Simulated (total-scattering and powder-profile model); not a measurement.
# Lines and peaks in the powder pattern of CaAl₂Si₂H₄O₁₀

Lawsonite (CaAl₂Si₂H₄O₁₀) (space group Cmcm, No. 63), with a = 5.850 Å, b = 8.790 Å and c = 13.122 Å. The scan is simulated, not measured: kinematic lines for Cu Kα₁ and Kα₂ radiation, an instrument's peak width, crystallites of 60 nm, a background and counting noise; each point is the mean of three steps.

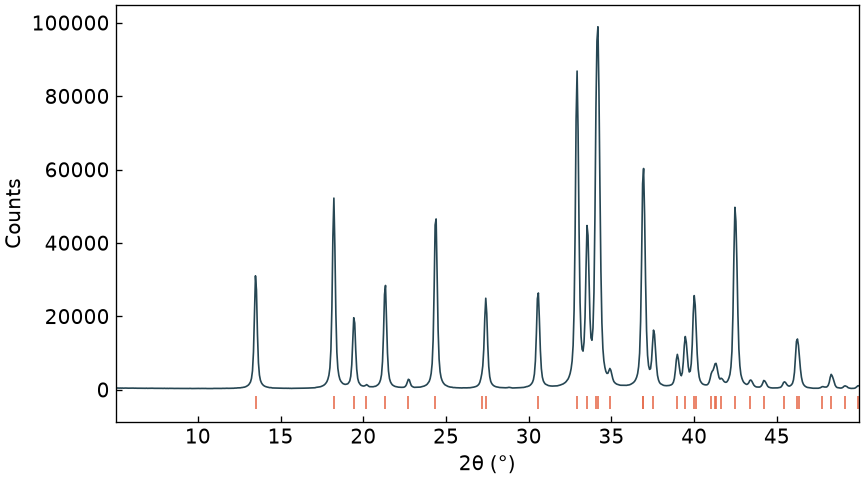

The ticks mark the lines that reach 0.4 % of the strongest. Of the 24 that reach 3 % of the strongest, 20 form maxima of their own and four merge with neighbours. The highest peak, at 34.17°, is made mainly by two lines that merge: (130) and (024). Kα₂ sets a second peak of half the height beside each line, 0.12° higher for (043) at 46.2°, where a line is 0.20° wide, so that the two merge.
